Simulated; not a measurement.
# How fast states decay through ZnSeO4, part 3 of 3

Wanted: the complex bands of ZnSeO4 across its gap.

PBE DFT, plane waves, PAW files (the session's first sound run).

So far, gap on the k-mesh (eV): step 2 (band edges) 2.22; step 5 (complex bands, plane (010), k-mesh 4×6×6) 2.19.

**7. A repeat with changed settings: hamiltonian.xc = "revpbe" (continued)**

Level of this step: PBE DFT, plane waves, PAW files; complex bands by layer matching along the plane's normal; changed: hamiltonian.xc = "revpbe".

K parallel (0.5, 0); values up to 1.5 1/Å, a degenerate pair printed once or twice; energies at which all values exceed this have no row. Table of Im kz of the slowest decaying states by energy, zero at the highest filled level on the SCF mesh:

```
energy (eV)  decay 1 (Å⁻¹)  decay 2 (Å⁻¹)  decay 3 (Å⁻¹)  decay 4 (Å⁻¹)
     -1.000          0.188          0.442          0.729          0.852
     -0.520          0.287          0.535          0.544          0.630
     -0.040          0.289          0.438          0.579          0.689
      0.520          0.451          0.571          0.632          0.777
      1.000          0.497          0.624          0.664          0.717
      1.480          0.522          0.646          0.686          0.694
      1.960          0.533          0.651          0.674          0.699
      2.520          0.530          0.644          0.645          0.705
      3.000          0.513          0.609          0.631          0.704
```

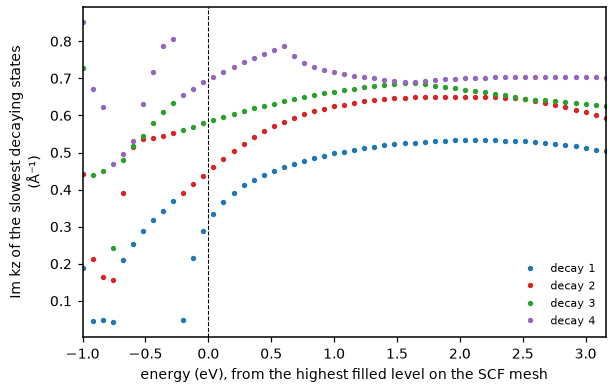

Im kz of the slowest decaying states against energy.

The least decay constant is 0.312 Å⁻¹ against 0.306 Å⁻¹ in the twin: a change of +2 %.

**8. A repeat with changed settings**

This step: PBE DFT, plane waves, PAW files; complex bands by layer matching along the plane's normal; changed: hamiltonian.xc = "pbe", accuracy = "low", scf.occupations.method = "methfessel_paxton", scf.occupations.width = 0.3.

This run repeats an earlier one, its twin (the complex run, plane (001)), with three settings changed (scf.occupations.method, scf.occupations.width, accuracy; files written aside). It is meant to test how much rests on the smearing and how the run responds. Where the input is shown as a difference, that is against the step before, not the twin.

File input.yaml:

```yaml
crystal:
  lattice:
    - [4.9129641168, 0.0, 0.0]
    - [-1.8478384142, 4.5522202943, 0.0]
    - [0.0, 0.0, 6.51193346]
  atoms:
    - { symbol: Zn, position: [0.0, 0.0, 0.0] }
    - { symbol: Zn, position: [0.0, 0.0, 0.5] }
    - { symbol: Se, position: [0.64875532, 0.35124468, 0.25] }
    - { symbol: Se, position: [0.35124468, 0.64875532, 0.75] }
    - { symbol: O, position: [0.22709247, 0.28067151, 0.75] }
    - { symbol: O, position: [0.28067151, 0.22709247, 0.25] }
    - { symbol: O, position: [0.75581125, 0.24418875, 0.03728257] }
    - { symbol: O, position: [0.75581125, 0.24418875, 0.46271743] }
    - { symbol: O, position: [0.24418875, 0.75581125, 0.53728257] }
    - { symbol: O, position: [0.24418875, 0.75581125, 0.96271743] }
    - { symbol: O, position: [0.77290753, 0.71932849, 0.25] }
    - { symbol: O, position: [0.71932849, 0.77290753, 0.75] }
kpoints:
  mp_grid: { grid: [5, 5, 4] }
scf:
  occupations: { method: methfessel_paxton, width: 0.3 }
hamiltonian:
  xc: pbe
output:
  eigenvalues: true
  transmission:
    leads: [[0, 0]]
    kpoints: [[0.0, 0.0], [-0.5, -0.5], [0.5, 0.0]]
    e_range: [-1.0, 3.19]
    de: 0.08
accuracy: low
```

The run is started by

```console
$ dft run input.yaml --threads 2 --pin off --max-ram 4096MiB --backend cpu --events-out ev --progress --plain --runs-dir out
```

Numbers of over 12 decimals in the logs are rounded to 6 here.

Log:

```text
[...]
Crystal: 12 atoms, lattice volume = 145.639 Å³
Basis set: ecut = 420 eV, 2853 PW (Γ)
Bands: 64, of which v1, the nominal top of the filled ones, is band 52 counted from 1 (51 counted from 0)
Symmetry: 8 space group operations
[...]
k-points: 27 of 100
[...]
SCF iter   1: F=—  HF=-22106.399097 eV  |F-HF|=—  |Δ(HF+E_count)|=         —  Δρ=2.00e-3  dr2=3.68e-3  ethr=1.77e-3  ⟨swp⟩=5.9  Hψ=7097  notcnv=0
[...]
SCF iter   8: F=-22106.403476 eV  HF=-22106.403476 eV  |F-HF|=1.31e-8  |Δ(HF+E_count)|=   1.47e-8  S|Δr|=    0.00e0  Δρ=3.22e-6  dr2=1.84e-8  ethr=9.62e-11  ⟨swp⟩=3.1  Hψ=3733  notcnv=0
SCF 1 converged in 8 iterations: F = -22106.403476 eV  dr2 = 1.84e-8
[...]
transmission: 9 of 27 steps passed
transmission: 18 of 27 steps passed
transmission: 27 of 27 steps passed
SCF converged after 8 iterations
Stability not checked: this state was not tested for a lower state beside it, because cold or Methfessel-Paxton smearing, or corrected tetrahedra, fill the levels in a way that the test cannot read (fill_not_monotonic; see scf.lower_state_search)
Free energy (F): -22106.403476 eV
[...]
Internal energy: -22106.403476 eV  (E = F + TS)
E sigma→0 (E₀):  -22106.403476 eV
Entropy (-TS):   0.000000 eV (0.000 meV/atom)
Fermi energy:    6.787465 eV
Step filling:    the computed levels leave a gap of 2.2161 eV = 7.4 smearing widths at the electron count; against every level under it full and every level over it empty, smearing changes F+E_penalty+E_count by +3.23e-6 meV and its σ→0 estimate by -2.02e-5 meV
[...]
--- Band table (eV; the first three rows and the last of 27) ---
  k-point 0: bands = [... 48 lower, 5.1788, 5.2623, 5.2852, 5.2989, 7.8717, 9.7565, 11.6501, 12.6995, ... 8 higher]
  k-point 1: bands = [... 48 lower, 5.0470, 5.2000, 5.3050, 5.3235, 8.2858, 9.6030, 11.8632, 12.4732, ... 8 higher]
  k-point 2: bands = [... 48 lower, 5.0660, 5.0660, 5.3268, 5.3268, 9.0585, 9.0585, 12.2045, 12.2045, ... 8 higher]
  k-point 26: bands = [... 48 lower, 5.0555, 5.0555, 5.3416, 5.3416, 9.9415, 9.9415, 11.5275, 11.5275, ... 8 higher]
--- Transmission ---
  basis      : 197 plane waves across, 9 finite elements along
  points     : 3, as listed
[...]
crystal 0  : O8Se2Zn2, at the sites [0, 0], period 6.5119 Å: whole cells are its period
[...]
channels       : 0.000000e0 a spin
[...]
slowest decay  : 0.3051 /Å at (0.0000, 0.0000)
```

It took 1.8 min on 2 threads of Arm Neoverse N1, shared host; peak memory 0.78 GiB; 3.2 min of CPU time.

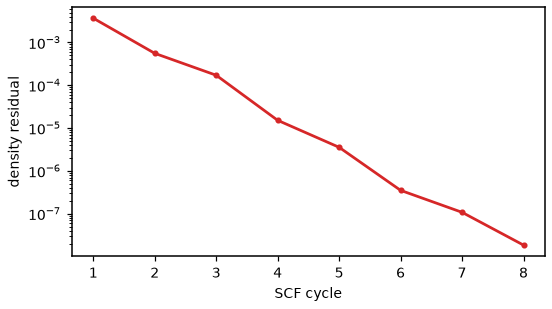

Residual by cycle in this run.

The run finished with changed settings (hamiltonian.xc = "pbe", accuracy = "low", scf.occupations.method = "methfessel_paxton" and scf.occupations.width = 0.3); it serves as a test.

Side by side:

```
                                                       quantity   this run  sound run  difference
                                               free energy (eV)  -22106.40  -22106.40      4.3e-9
                                              Fermi energy (eV)     6.7875     5.6556        1.13
  level to which the leads are filled (eV from the Fermi level)          0     1.1080       -1.11
         decay constant at the filling level, zone centre (Å⁻¹)    0.30512    0.30611     -9.9e-4
decay constant at the filling level, slowest listed point (Å⁻¹)     0.3051     0.3061    -0.00100
```

One result that differs is the level to which the leads are filled, 0 eV from the Fermi level against 1.11 eV from the Fermi level.

**9. Results**

| Item | Value |
| --- | --- |
| band gap | 2.19 eV |
| least decay constant at mid-gap, normal to (001) | 0.306 Å⁻¹ |
| least decay constant at mid-gap, normal to (010) | 0.280 Å⁻¹ |
| least decay constant on a mesh, normal to (001) | 0.305 Å⁻¹ |
| least decay constant on a mesh, normal to (010) | 0.280 Å⁻¹ |

**Reading.** With PBE, the slowest decay at the wavevectors tried is κ = 0.280 Å⁻¹, normal to (010). Through such a film the transmission near mid-gap falls as exp(−2κd), a factor of ten every 4.1 Å. The directions tried decay at nearly the same rate. A free electron under a barrier of half the gap would need a mass of 0.27 mₑ to decay at this rate. A semilocal functional narrows gaps, so real decay constants are likely larger.

[Logs are printed without paths, hosts, clocks, repeated set-up lines and the standing remarks that a program may print on its own settings, such as how far it seeks lower states.]

[Hosts, paths, dates, database ids (printed as entryN), source tags and the programs' standing remarks are cut or masked in the printed files.]
